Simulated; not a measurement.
# AlH3+ (doublet): PBE, r2SCAN, PBE0, B3LYP, wB97X-V, wB97M-V, B2PLYP, PBE-QIDH over vertical gaps between states and displaced geometries, cc-pVTZ, part 2 of 3

Gaussian basis; cc-pVTZ, all electrons in the functionals, frozen cores in the correlation of double hybrids and RPA. Earlier steps stand in the parts before.

## 13. PBE0, displaced geometry v2

Input file in.yaml:

```yaml
crystal:
  periodic: [false, false, false]
  atoms:
    - {symbol: Al, position_ang: [0.008676, 0.060334, -0.001231]}
    - {symbol: H, position_ang: [-0.156198, 0.237750, -1.540835]}
    - {symbol: H, position_ang: [-0.079578, 0.205327, 1.553381]}
    - {symbol: H, position_ang: [0.003531, -2.058158, 0.020397]}
basis:
  gaussian: {orbitals: cc-pVTZ}
total_charge: 1
magnetization: {spin_polarized: true, initial_magnetization: 1}
hamiltonian: {xc: {name: PBE0}}
output: {forces: true, orbitals: {seedname: orbitals}}
```

Started as:

```bash
dft run in.yaml --threads 1 --pin off --events-out ev --progress --plain --max-ram 2393MiB
```

The log of the run (excerpt; [...] marks lines left out):

```text
Functional definition: PBE0
  name "PBE0"
  cite "Adamo & Barone, J. Chem. Phys. 110, 6158 (1999) doi:10.1063/1.478522"
  cite "Perdew, Burke & Ernzerhof, Phys. Rev. Lett. 77, 3865 (1996) doi:10.1103/PhysRevLett.77.3865"
  parent pbe
[...]
465 factors; their error is unknown
[...]
mean field -6631.35020942 eV, -243.6976253057 hartree, gradient 3.8e-5 eV, S^2 0.752392; 0 other end points of the search recorded, 0 dependent functions left out
[...]
Total energy: -6631.35024143 eV, -243.6976264818 hartree
Atom 0 at     0.008676     0.060334    -0.001231 Å, force    -0.286086    -0.062463     0.076750 eV/Å
Atom 1 at    -0.156198     0.237750    -1.540835 Å, force     0.130928    -0.006391    -0.042270 eV/Å
Atom 2 at    -0.079578     0.205327     1.553381 Å, force     0.135639    -0.010175    -0.030842 eV/Å
Atom 3 at     0.003531    -2.058158     0.020397 Å, force     0.019519     0.079029    -0.003637 eV/Å
Dipole moment:     0.073346    -0.201204     0.000373 e Å
```

Run time: 2.9 s. Hardware: 1 thread of Intel Xeon at 2.50GHz, shared host.

From the report: ⟨S²⟩ of the determinant 0.752 (pure doublet: 0.75).

From charge 1, doublet: +19.5 meV.

Orbitals, density, ELF and potential are computed afterwards from the orbital file.

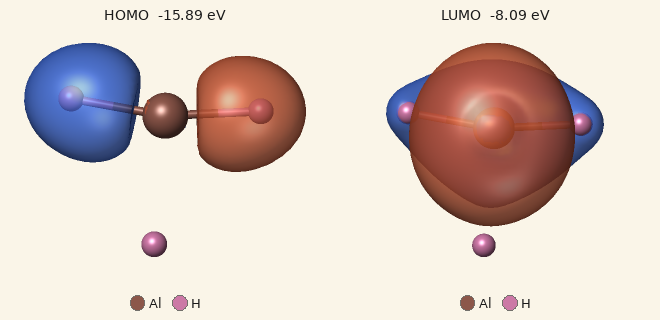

PBE0/cc-pVTZ orbitals (alpha spin) near the gap, drawn at the value that encloses 70 % of each; the two colours are the two signs.

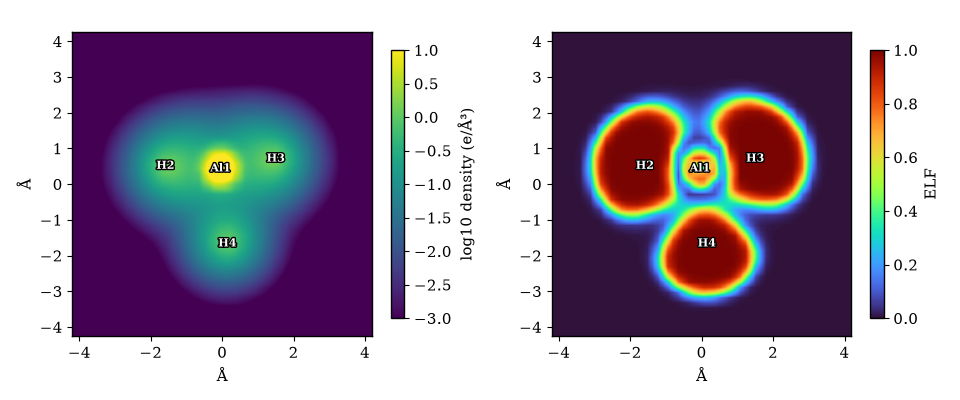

Density (left) and ELF (right) in a plane through or near 4 of the atoms.

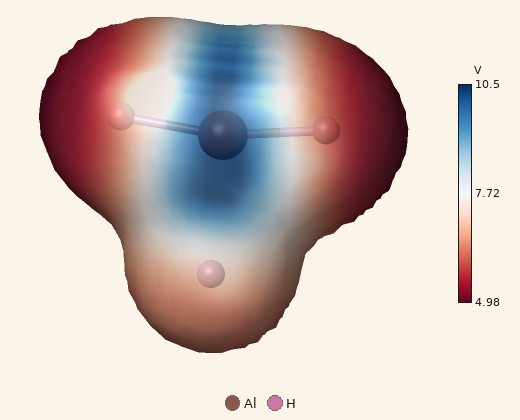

The potential that a unit positive charge feels on the 0.002 e/bohr³ surface, from 4.98 to 10.45 V.

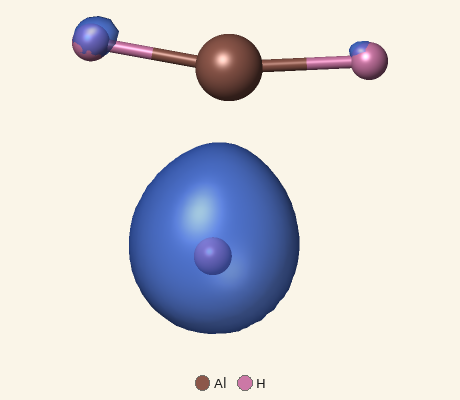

Spin density at ±0.05 e/Å³ (alpha excess blue, beta excess red).

## 14. B3LYP, charge 1, doublet

Input file in.yaml:

```yaml
crystal:
  periodic: [false, false, false]
  atoms:
    - {symbol: Al, position_ang: [0.000000, 0.057143, 0.000000]}
    - {symbol: H, position_ang: [0.000000, 0.226182, -1.551199]}
    - {symbol: H, position_ang: [0.000000, 0.226189, 1.551197]}
    - {symbol: H, position_ang: [0.000000, -1.982029, 0.000004]}
basis:
  gaussian: {orbitals: cc-pVTZ}
total_charge: 1
magnetization: {spin_polarized: true, initial_magnetization: 1}
hamiltonian: {xc: {name: B3LYP}}
```

The command is unchanged.

The log of the run (excerpt; [...] marks lines left out):

```text
Functional definition: B3LYP
  name "B3LYP"
  cite "Stephens, Devlin, Chabalowski & Frisch, J. Phys. Chem. 98, 11623 (1994) doi:10.1021/j100096a001"
  cite "Becke, Phys. Rev. A 38, 3098 (1988) doi:10.1103/PhysRevA.38.3098"
  cite "Lee, Yang & Parr, Phys. Rev. B 37, 785 (1988) doi:10.1103/PhysRevB.37.785"
  cite "Vosko, Wilk & Nusair, Can. J. Phys. 58, 1200 (1980) doi:10.1139/p80-159"
[...]
465 factors; their error is unknown
[...]
mean field -6635.35821120 eV, -243.8449166541 hartree, gradient 3.1e-5 eV, S^2 0.752997; 0 other end points of the search recorded, 0 dependent functions left out
reference -6635.35843183 eV, -243.8449247624 hartree; 8, 7 occupied and 68, 69 virtual orbitals, 465 factors
Total energy: -6635.35843183 eV, -243.8449247624 hartree
```

Wall time 2.6 s (1 thread of Intel Xeon at 2.50GHz, shared host).

From the report: ⟨S²⟩ of the determinant 0.753 (pure doublet: 0.75).

## 15. B3LYP, charge 1, quartet

in.yaml, as its differences from that of step 14:

```diff
@@ -10,3 +10,3 @@
 total_charge: 1
-magnetization: {spin_polarized: true, initial_magnetization: 1}
+magnetization: {spin_polarized: true, initial_magnetization: 3}
 hamiltonian: {xc: {name: B3LYP}}
```

Launched as before.

The log of the run (excerpt; [...] marks lines left out):

```text
Functional definition: B3LYP
  name "B3LYP"
  cite "Stephens, Devlin, Chabalowski & Frisch, J. Phys. Chem. 98, 11623 (1994) doi:10.1021/j100096a001"
  cite "Becke, Phys. Rev. A 38, 3098 (1988) doi:10.1103/PhysRevA.38.3098"
  cite "Lee, Yang & Parr, Phys. Rev. B 37, 785 (1988) doi:10.1103/PhysRevB.37.785"
  cite "Vosko, Wilk & Nusair, Can. J. Phys. 58, 1200 (1980) doi:10.1139/p80-159"
[...]
465 factors; their error is unknown
[...]
mean field -6629.76885765 eV, -243.6395117000 hartree, gradient 6.4e-6 eV, S^2 3.763278; 1 other end points of the search recorded, 0 dependent functions left out
reference -6629.76908128 eV, -243.6395199182 hartree; 9, 6 occupied and 67, 70 virtual orbitals, 465 factors
Total energy: -6629.76908128 eV, -243.6395199182 hartree
```

Wall time 3 s (1 thread of Intel Xeon at 2.50GHz, shared host).

From the report: ⟨S²⟩ of the determinant 3.763 (pure quartet: 3.75).

From charge 1, doublet: +5589.4 meV.

## 16. B3LYP, displaced geometry v1

Input file in.yaml:

```yaml
crystal:
  periodic: [false, false, false]
  atoms:
    - {symbol: Al, position_ang: [0.000314, 0.056895, 0.002986]}
    - {symbol: H, position_ang: [-0.000519, 0.209794, -1.559365]}
    - {symbol: H, position_ang: [0.047445, 0.269106, 1.500417]}
    - {symbol: H, position_ang: [-0.055332, -2.001924, -0.020978]}
basis:
  gaussian: {orbitals: cc-pVTZ}
total_charge: 1
magnetization: {spin_polarized: true, initial_magnetization: 1}
hamiltonian: {xc: {name: B3LYP}}
```

Launched as before.

The log of the run (excerpt; [...] marks lines left out):

```text
Functional definition: B3LYP
  name "B3LYP"
  cite "Stephens, Devlin, Chabalowski & Frisch, J. Phys. Chem. 98, 11623 (1994) doi:10.1021/j100096a001"
  cite "Becke, Phys. Rev. A 38, 3098 (1988) doi:10.1103/PhysRevA.38.3098"
  cite "Lee, Yang & Parr, Phys. Rev. B 37, 785 (1988) doi:10.1103/PhysRevB.37.785"
  cite "Vosko, Wilk & Nusair, Can. J. Phys. 58, 1200 (1980) doi:10.1139/p80-159"
[...]
465 factors; their error is unknown
[...]
mean field -6635.34089251 eV, -243.8442802041 hartree, gradient 6.8e-5 eV, S^2 0.752877; 0 other end points of the search recorded, 0 dependent functions left out
reference -6635.34111594 eV, -243.8442884149 hartree; 8, 7 occupied and 68, 69 virtual orbitals, 465 factors
Total energy: -6635.34111594 eV, -243.8442884149 hartree
```

It took 3 s on 1 thread of Intel Xeon at 2.50GHz, shared host.

From the report: ⟨S²⟩ of the determinant 0.753 (pure doublet: 0.75).

From charge 1, doublet: +17.3 meV.

## 17. B3LYP, displaced geometry v2

Input file in.yaml:

```yaml
crystal:
  periodic: [false, false, false]
  atoms:
    - {symbol: Al, position_ang: [0.008676, 0.060334, -0.001231]}
    - {symbol: H, position_ang: [-0.156198, 0.237750, -1.540835]}
    - {symbol: H, position_ang: [-0.079578, 0.205327, 1.553381]}
    - {symbol: H, position_ang: [0.003531, -2.058158, 0.020397]}
basis:
  gaussian: {orbitals: cc-pVTZ}
total_charge: 1
magnetization: {spin_polarized: true, initial_magnetization: 1}
hamiltonian: {xc: {name: B3LYP}}
```

The command is unchanged.

The log of the run (excerpt; [...] marks lines left out):

```text
Functional definition: B3LYP
  name "B3LYP"
  cite "Stephens, Devlin, Chabalowski & Frisch, J. Phys. Chem. 98, 11623 (1994) doi:10.1021/j100096a001"
  cite "Becke, Phys. Rev. A 38, 3098 (1988) doi:10.1103/PhysRevA.38.3098"
  cite "Lee, Yang & Parr, Phys. Rev. B 37, 785 (1988) doi:10.1103/PhysRevB.37.785"
  cite "Vosko, Wilk & Nusair, Can. J. Phys. 58, 1200 (1980) doi:10.1139/p80-159"
[...]
465 factors; their error is unknown
[...]
mean field -6635.33357813 eV, -243.8440114056 hartree, gradient 3.4e-5 eV, S^2 0.752466; 0 other end points of the search recorded, 0 dependent functions left out
reference -6635.33380352 eV, -243.8440196887 hartree; 8, 7 occupied and 68, 69 virtual orbitals, 465 factors
Total energy: -6635.33380352 eV, -243.8440196887 hartree
```

Run time: 2.8 s. Hardware: 1 thread of Intel Xeon at 2.50GHz, shared host.

From the report: ⟨S²⟩ of the determinant 0.752 (pure doublet: 0.75).

From charge 1, doublet: +24.6 meV.

## 18. wB97X-V, charge 1, doublet

Input file in.yaml:

```yaml
crystal:
  periodic: [false, false, false]
  atoms:
    - {symbol: Al, position_ang: [0.000000, 0.057143, 0.000000]}
    - {symbol: H, position_ang: [0.000000, 0.226182, -1.551199]}
    - {symbol: H, position_ang: [0.000000, 0.226189, 1.551197]}
    - {symbol: H, position_ang: [0.000000, -1.982029, 0.000004]}
basis:
  gaussian: {orbitals: cc-pVTZ}
total_charge: 1
magnetization: {spin_polarized: true, initial_magnetization: 1}
hamiltonian: {xc: {name: wB97X-V}}
```

The command is unchanged.

The log of the run (excerpt; [...] marks lines left out):

```text
Functional definition: wB97X-V
  name "wB97X-V"
  cite "Mardirossian & Head-Gordon, Phys. Chem. Chem. Phys. 16, 9904 (2014) doi:10.1039/C3CP54374A"
  cite "Becke, J. Chem. Phys. 107, 8554 (1997) doi:10.1063/1.475007"
  cite "Vydrov & Van Voorhis, J. Chem. Phys. 133, 244103 (2010) doi:10.1063/1.3521275"
[...]
      + integral(e_c_pw_opposite_spin*poly(b97_u_opposite, cos0, cos1)) + vv10(b, c)
462 factors; their error is unknown
126 factors; integrals over basis functions are off by at most 2.9e-5 eV
[...]
mean field -6633.43377701 eV, -243.7741950021 hartree, gradient 7.5e-5 eV, S^2 0.752966; 0 other end points of the search recorded, 0 dependent functions left out
reference -6633.43377593 eV, -243.7741949626 hartree; 8, 7 occupied and 68, 69 virtual orbitals, 462 factors
Total energy: -6633.43377593 eV, -243.7741949626 hartree
```

Wall time 7 s (1 thread of Intel Xeon at 2.50GHz, shared host).

From the report: ⟨S²⟩ of the determinant 0.753 (pure doublet: 0.75).

## 19. wB97X-V, charge 1, quartet

in.yaml, as its differences from that of step 18:

```diff
@@ -10,3 +10,3 @@
 total_charge: 1
-magnetization: {spin_polarized: true, initial_magnetization: 1}
+magnetization: {spin_polarized: true, initial_magnetization: 3}
 hamiltonian: {xc: {name: wB97X-V}}
```

The command is unchanged.

The log of the run (excerpt; [...] marks lines left out):

```text
Functional definition: wB97X-V
  name "wB97X-V"
  cite "Mardirossian & Head-Gordon, Phys. Chem. Chem. Phys. 16, 9904 (2014) doi:10.1039/C3CP54374A"
  cite "Becke, J. Chem. Phys. 107, 8554 (1997) doi:10.1063/1.475007"
  cite "Vydrov & Van Voorhis, J. Chem. Phys. 133, 244103 (2010) doi:10.1063/1.3521275"
[...]
      + integral(e_c_pw_opposite_spin*poly(b97_u_opposite, cos0, cos1)) + vv10(b, c)
462 factors; their error is unknown
126 factors; integrals over basis functions are off by at most 2.9e-5 eV
[...]
mean field -6627.48953796 eV, -243.5557482465 hartree, gradient 1.4e-5 eV, S^2 3.770928; 2 other end points of the search recorded, 0 dependent functions left out
reference -6627.48953980 eV, -243.5557483140 hartree; 9, 6 occupied and 67, 70 virtual orbitals, 462 factors
Total energy: -6627.48953980 eV, -243.5557483140 hartree
```

It took 18 s on 1 thread of Intel Xeon at 2.50GHz, shared host.

From the report: ⟨S²⟩ of the determinant 3.771 (pure quartet: 3.75).

From charge 1, doublet: +5944.2 meV.

## 20. wB97M-V, charge 1, doublet

in.yaml, as its differences from that of step 19:

```diff
@@ -10,3 +10,4 @@
 total_charge: 1
-magnetization: {spin_polarized: true, initial_magnetization: 3}
-hamiltonian: {xc: {name: wB97X-V}}
+magnetization: {spin_polarized: true, initial_magnetization: 1}
+hamiltonian: {xc: {name: wB97M-V}}
+output: {forces: true, orbitals: {seedname: orbitals}}
```

The command is unchanged.

The log of the run:

```text
Functional definition: wB97M-V
  name "wB97M-V"
  cite "Mardirossian & Head-Gordon, J. Chem. Phys. 144, 214110 (2016) doi:10.1063/1.4952647"
  cite "Becke, J. Chem. Phys. 107, 8554 (1997) doi:10.1063/1.475007"
  cite "Vydrov & Van Voorhis, J. Chem. Phys. 133, 244103 (2010) doi:10.1063/1.3521275"
  # Of w^i u^j: cxij and so on, Table III.
  parameter omega = 0.3/bohr
  parameter cx = 0.15
  parameter cx01 = 1.007
  parameter cx10 = 0.259
  parameter css00 = 0.443
  parameter css04 = -1.437
  parameter css10 = -4.535
  parameter css20 = -3.390
  parameter css43 = 4.278
  parameter cos00 = 1.000
  parameter cos10 = 1.358
  parameter cos20 = 2.924
  parameter cos21 = -8.812
  parameter cos60 = -1.390
  parameter cos61 = 9.142
  parameter b = 6.0
  parameter c = 0.01
  gx(w, u) = 1 - cx + cx01*u + cx10*w
  gss(w, u) = css00 + css04*u^4 + css10*w + css20*w^2 + css43*w^4*u^3
  gos(w, u) = cos00 + cos10*w + (cos20 + cos21*u)*w^2 + (cos60 + cos61*u)*w^6
  exchange = spin_sum(e_x_unif_sr(omega)*gx(b97_w, b97_u_x)) + cx*exact_x_sr(omega) + exact_x_lr(omega)
  correlation = spin_sum(e_c_pw_mod_same_spin*gss(b97_w, b97_u_same))
      + integral(e_c_pw_mod_opposite_spin*gos(b97_w_opposite, b97_u_opposite)) + vv10(b, c)
453 factors; their error is unknown
126 factors; integrals over basis functions are off by at most 2.9e-5 eV
mean field evaluation 1: about -6633.2405 eV, gradient 6.8e0 eV
mean field evaluation 2: about -6633.6695 eV, gradient 1.4e0 eV
mean field evaluation 4: about -6633.7141 eV, gradient 2.2e-1 eV
mean field evaluation 8: about -6633.7255 eV, gradient 2.4e-2 eV
mean field evaluation 16: about -6633.7256 eV, gradient 6.1e-5 eV
mean field -6633.72555676 eV, -243.7849177102 hartree, gradient 6.1e-5 eV, S^2 0.751968; 0 other end points of the search recorded, 0 dependent functions left out
the calculation of the forces begins
reference -6633.72560400 eV, -243.7849194463 hartree; 8, 7 occupied and 68, 69 virtual orbitals, 453 factors
Total energy: -6633.72560400 eV, -243.7849194463 hartree
Atom 0 at     0.000000     0.057143     0.000000 Å, force    -0.000000     0.198131    -0.000000 eV/Å
Atom 1 at     0.000000     0.226182    -1.551199 Å, force    -0.000000    -0.031812     0.185965 eV/Å
Atom 2 at     0.000000     0.226189     1.551197 Å, force     0.000000    -0.031813    -0.185965 eV/Å
Atom 3 at     0.000000    -1.982029     0.000004 Å, force    -0.000000    -0.134506     0.000000 eV/Å
Dipole moment:     0.000000    -0.182807     0.000000 e Å
```

Wall time 9 s (1 thread of Intel Xeon at 2.50GHz, shared host).

From the report: ⟨S²⟩ of the determinant 0.752 (pure doublet: 0.75).

## 21. wB97M-V, charge 1, quartet

in.yaml, as its differences from that of step 20:

```diff
@@ -10,4 +10,4 @@
 total_charge: 1
-magnetization: {spin_polarized: true, initial_magnetization: 1}
+magnetization: {spin_polarized: true, initial_magnetization: 3}
 hamiltonian: {xc: {name: wB97M-V}}
-output: {forces: true, orbitals: {seedname: orbitals}}
+output: {orbitals: {seedname: orbitals}}
```

The command is unchanged.

The log of the run (excerpt; [...] marks lines left out):

```text
Functional definition: wB97M-V
  name "wB97M-V"
  cite "Mardirossian & Head-Gordon, J. Chem. Phys. 144, 214110 (2016) doi:10.1063/1.4952647"
  cite "Becke, J. Chem. Phys. 107, 8554 (1997) doi:10.1063/1.475007"
  cite "Vydrov & Van Voorhis, J. Chem. Phys. 133, 244103 (2010) doi:10.1063/1.3521275"
  # Of w^i u^j: cxij and so on, Table III.
[...]
  gx(w, u) = 1 - cx + cx01*u + cx10*w
[...]
      + integral(e_c_pw_mod_opposite_spin*gos(b97_w_opposite, b97_u_opposite)) + vv10(b, c)
453 factors; their error is unknown
126 factors; integrals over basis functions are off by at most 2.9e-5 eV
[...]
mean field -6627.89434491 eV, -243.5706246272 hartree, gradient 1.8e-6 eV, S^2 3.768822; 2 other end points of the search recorded, 0 dependent functions left out
reference -6627.89438817 eV, -243.5706262172 hartree; 9, 6 occupied and 67, 70 virtual orbitals, 453 factors
Total energy: -6627.89438817 eV, -243.5706262172 hartree
```

It took 34 s on 1 thread of Intel Xeon at 2.50GHz, shared host.

From the report: ⟨S²⟩ of the determinant 3.769 (pure quartet: 3.75).

From charge 1, doublet: +5831.2 meV.

## 22. wB97M-V, displaced geometry v1

Input file in.yaml:

```yaml
crystal:
  periodic: [false, false, false]
  atoms:
    - {symbol: Al, position_ang: [0.000314, 0.056895, 0.002986]}
    - {symbol: H, position_ang: [-0.000519, 0.209794, -1.559365]}
    - {symbol: H, position_ang: [0.047445, 0.269106, 1.500417]}
    - {symbol: H, position_ang: [-0.055332, -2.001924, -0.020978]}
basis:
  gaussian: {orbitals: cc-pVTZ}
total_charge: 1
magnetization: {spin_polarized: true, initial_magnetization: 1}
hamiltonian: {xc: {name: wB97M-V}}
output: {forces: true, orbitals: {seedname: orbitals}}
```

The command is unchanged.

The log of the run:

```text
Functional definition: wB97M-V
  name "wB97M-V"
  cite "Mardirossian & Head-Gordon, J. Chem. Phys. 144, 214110 (2016) doi:10.1063/1.4952647"
  cite "Becke, J. Chem. Phys. 107, 8554 (1997) doi:10.1063/1.475007"
  cite "Vydrov & Van Voorhis, J. Chem. Phys. 133, 244103 (2010) doi:10.1063/1.3521275"
  # Of w^i u^j: cxij and so on, Table III.
  parameter omega = 0.3/bohr
  parameter cx = 0.15
  parameter cx01 = 1.007
  parameter cx10 = 0.259
  parameter css00 = 0.443
  parameter css04 = -1.437
  parameter css10 = -4.535
  parameter css20 = -3.390
  parameter css43 = 4.278
  parameter cos00 = 1.000
  parameter cos10 = 1.358
  parameter cos20 = 2.924
  parameter cos21 = -8.812
  parameter cos60 = -1.390
  parameter cos61 = 9.142
  parameter b = 6.0
  parameter c = 0.01
  gx(w, u) = 1 - cx + cx01*u + cx10*w
  gss(w, u) = css00 + css04*u^4 + css10*w + css20*w^2 + css43*w^4*u^3
  gos(w, u) = cos00 + cos10*w + (cos20 + cos21*u)*w^2 + (cos60 + cos61*u)*w^6
  exchange = spin_sum(e_x_unif_sr(omega)*gx(b97_w, b97_u_x)) + cx*exact_x_sr(omega) + exact_x_lr(omega)
  correlation = spin_sum(e_c_pw_mod_same_spin*gss(b97_w, b97_u_same))
      + integral(e_c_pw_mod_opposite_spin*gos(b97_w_opposite, b97_u_opposite)) + vv10(b, c)
453 factors; their error is unknown
126 factors; integrals over basis functions are off by at most 2.9e-5 eV
mean field evaluation 1: about -6633.2151 eV, gradient 6.9e0 eV
mean field evaluation 2: about -6633.6607 eV, gradient 1.4e0 eV
mean field evaluation 4: about -6633.7054 eV, gradient 2.1e-1 eV
mean field evaluation 8: about -6633.7166 eV, gradient 2.7e-2 eV
mean field evaluation 16: about -6633.7166 eV, gradient 8.2e-5 eV
mean field -6633.71663523 eV, -243.7845898500 hartree, gradient 8.2e-5 eV, S^2 0.751883; 0 other end points of the search recorded, 0 dependent functions left out
the calculation of the forces begins
reference -6633.71668264 eV, -243.7845915923 hartree; 8, 7 occupied and 68, 69 virtual orbitals, 453 factors
Total energy: -6633.71668264 eV, -243.7845915923 hartree
Atom 0 at     0.000314     0.056895     0.002986 Å, force     0.030795     0.131068    -0.863431 eV/Å
Atom 1 at    -0.000519     0.209794    -1.559365 Å, force    -0.020827    -0.071907     0.312331 eV/Å
Atom 2 at     0.047445     0.269106     1.500417 Å, force    -0.003868     0.050625     0.562581 eV/Å
Atom 3 at    -0.055332    -2.001924    -0.020978 Å, force    -0.006101    -0.109786    -0.011481 eV/Å
Dipole moment:    -0.016543    -0.195999    -0.000757 e Å
```

Wall time 11 s (1 thread of Intel Xeon at 2.50GHz, shared host).

From the report: ⟨S²⟩ of the determinant 0.752 (pure doublet: 0.75).

From charge 1, doublet: +8.9 meV.

## 23. wB97M-V, displaced geometry v2

Input file in.yaml:

```yaml
crystal:
  periodic: [false, false, false]
  atoms:
    - {symbol: Al, position_ang: [0.008676, 0.060334, -0.001231]}
    - {symbol: H, position_ang: [-0.156198, 0.237750, -1.540835]}
    - {symbol: H, position_ang: [-0.079578, 0.205327, 1.553381]}
    - {symbol: H, position_ang: [0.003531, -2.058158, 0.020397]}
basis:
  gaussian: {orbitals: cc-pVTZ}
total_charge: 1
magnetization: {spin_polarized: true, initial_magnetization: 1}
hamiltonian: {xc: {name: wB97M-V}}
output: {forces: true, orbitals: {seedname: orbitals}}
```

The command is unchanged.

The log of the run:

```text
Functional definition: wB97M-V
  name "wB97M-V"
  cite "Mardirossian & Head-Gordon, J. Chem. Phys. 144, 214110 (2016) doi:10.1063/1.4952647"
  cite "Becke, J. Chem. Phys. 107, 8554 (1997) doi:10.1063/1.475007"
  cite "Vydrov & Van Voorhis, J. Chem. Phys. 133, 244103 (2010) doi:10.1063/1.3521275"
  # Of w^i u^j: cxij and so on, Table III.
  parameter omega = 0.3/bohr
  parameter cx = 0.15
  parameter cx01 = 1.007
  parameter cx10 = 0.259
  parameter css00 = 0.443
  parameter css04 = -1.437
  parameter css10 = -4.535
  parameter css20 = -3.390
  parameter css43 = 4.278
  parameter cos00 = 1.000
  parameter cos10 = 1.358
  parameter cos20 = 2.924
  parameter cos21 = -8.812
  parameter cos60 = -1.390
  parameter cos61 = 9.142
  parameter b = 6.0
  parameter c = 0.01
  gx(w, u) = 1 - cx + cx01*u + cx10*w
  gss(w, u) = css00 + css04*u^4 + css10*w + css20*w^2 + css43*w^4*u^3
  gos(w, u) = cos00 + cos10*w + (cos20 + cos21*u)*w^2 + (cos60 + cos61*u)*w^6
  exchange = spin_sum(e_x_unif_sr(omega)*gx(b97_w, b97_u_x)) + cx*exact_x_sr(omega) + exact_x_lr(omega)
  correlation = spin_sum(e_c_pw_mod_same_spin*gss(b97_w, b97_u_same))
      + integral(e_c_pw_mod_opposite_spin*gos(b97_w_opposite, b97_u_opposite)) + vv10(b, c)
453 factors; their error is unknown
126 factors; integrals over basis functions are off by at most 2.9e-5 eV
mean field evaluation 1: about -6633.2039 eV, gradient 6.9e0 eV
mean field evaluation 2: about -6633.6591 eV, gradient 1.5e0 eV
mean field evaluation 4: about -6633.7043 eV, gradient 2.1e-1 eV
mean field evaluation 8: about -6633.7151 eV, gradient 2.3e-2 eV
mean field evaluation 16: about -6633.7152 eV, gradient 5.6e-5 eV
mean field -6633.71515142 eV, -243.7845353212 hartree, gradient 5.6e-5 eV, S^2 0.751577; 0 other end points of the search recorded, 0 dependent functions left out
the calculation of the forces begins
reference -6633.71519897 eV, -243.7845370685 hartree; 8, 7 occupied and 68, 69 virtual orbitals, 453 factors
Total energy: -6633.71519897 eV, -243.7845370685 hartree
Atom 0 at     0.008676     0.060334    -0.001231 Å, force    -0.318487     0.107859     0.073882 eV/Å
Atom 1 at    -0.156198     0.237750    -1.540835 Å, force     0.152861    -0.033411     0.169684 eV/Å
Atom 2 at    -0.079578     0.205327     1.553381 Å, force     0.146875    -0.033691    -0.242063 eV/Å
Atom 3 at     0.003531    -2.058158     0.020397 Å, force     0.018751    -0.040757    -0.001502 eV/Å
Dipole moment:     0.074596    -0.183065     0.000284 e Å
```

It took 10 s on 1 thread of Intel Xeon at 2.50GHz, shared host.

From the report: ⟨S²⟩ of the determinant 0.752 (pure doublet: 0.75).

From charge 1, doublet: +10.4 meV.

(Part 2 of 3 ends here.)
